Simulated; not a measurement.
# ZrSe2: the cost of one run

Method: DFT PBE+D3(BJ), scalar-relativistic, plane waves, PAW.

The COD entry's cell or inner coordinates are ideal or old and differ from later refinements, so a difference from it is no clean test against experiment.

**1. The starting structure**

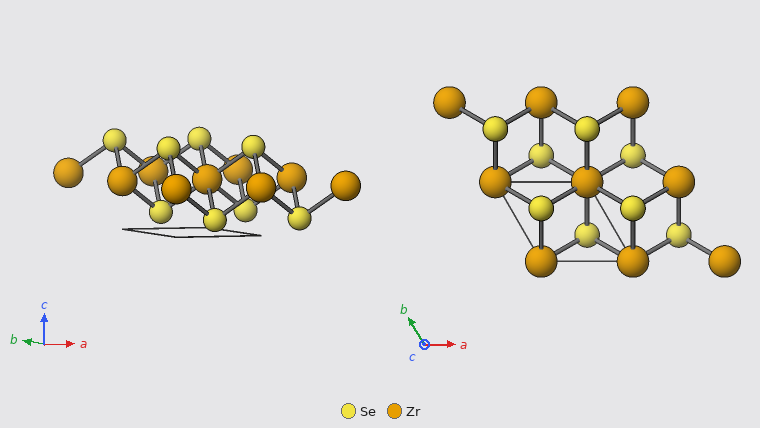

The starting structure, seen from the side (left, normal up) and from above (right) (selenium yellow, zirconium amber; 2×2 surface cells, with atoms on the cell's edges repeated; the outline under the slab is one cell, and the vacuum is left out).

Structure file:

```cif
data_structure
_symmetry_space_group_name_H-M 'P-3m1'
_symmetry_Int_Tables_number 164
_cell_length_a 3.7980
_cell_length_b 3.7980
_cell_length_c 23.0960
_cell_angle_alpha 90.000
_cell_angle_beta 90.000
_cell_angle_gamma 120.000
_cell_volume 288.52
loop_
_atom_site_label
_atom_site_type_symbol
_atom_site_symmetry_multiplicity
_atom_site_Wyckoff_symbol
_atom_site_fract_x
_atom_site_fract_y
_atom_site_fract_z
_atom_site_occupancy
Se1 Se 2 d 0.66667 0.33333 0.43298 1
Zr1 Zr 1 b 0.00000 0.00000 0.50000 1
```

Free-standing sheet.

**2. Relaxing the sheet and its cell in the plane**

Contents of input.yaml:

```yaml
crystal:
  lattice:
    - [3.79799806, 0.0, 0.0]
    - [-1.89899903, 3.2891628, 0.0]
    - [0.0, 0.0, 23.0960000173]
  atoms:
    - { symbol: Se, position: [0.66666667, 0.33333333, 0.4329754067] }
    - { symbol: Zr, position: [0.0, 0.0, 0.5] }
    - { symbol: Se, position: [0.33333333, 0.66666667, 0.5670245933] }
basis:
  ecutwfc: 420.0
  fft_grid_basis: typed
kpoints:
  mp_grid: { grid: [12, 12, 1] }
hamiltonian:
  xc: pbe
  dispersion: d3bj
  pseudopotentials: { kind: paw }
scf:
  occupations: { method: gaussian, width: 0.05 }
output:
  forces: true
  eigenvalues: true
  stress: true
efield:
  axis: 3
  dipole_correction: true
  ramp_width: 0.04
relax:
  adjacent_minimum: "off"
  f_tol: 0.02
  max_steps: 60
  cell: { fix: [c, alpha, beta], stress_tol: 0.05 }
```

Command:

```bash
$ dft run input.yaml --threads 4 --pin off --max-ram 8847MiB --backend cpu --events-out ev --progress --plain --runs-dir out
```

**Question.** How long does this run take on 4 threads of Arm Neoverse V1, shared host, and how much memory does it need?

About 21 s, with a peak of 0.63 GiB.
